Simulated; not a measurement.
# Bands of MoSe₂ along high-symmetry lines

Two layers of MoSe₂, a = 3.288 Å in the plane. These bands were computed with PBE and spin–orbit coupling (a plane-wave cutoff of 420 eV and 12 × 12 × 1 k-points). Dots are the computed points. Zero is the top of the valence band.

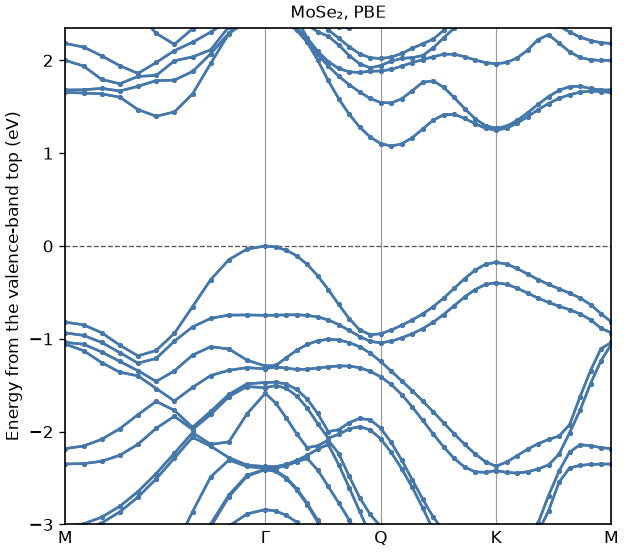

On the lines shown, the highest filled state is at Γ, the lowest empty one between Q and K (about 9 % of the way from Q). That makes an indirect gap of 1.08 eV. Vertical transitions start at 1.42 eV, at K. Gaps from PBE tend to fall short of measured ones, often by a third or more.

The run (SCF and bands, PBE+D3(BJ), spin-orbit, MoSe2, 6 atoms, k-mesh 12×12×1, cutoff 420 eV) took 3.7 min on 4 threads of Intel Xeon at 2.50GHz (Skylake/Cascade Lake), shared host.
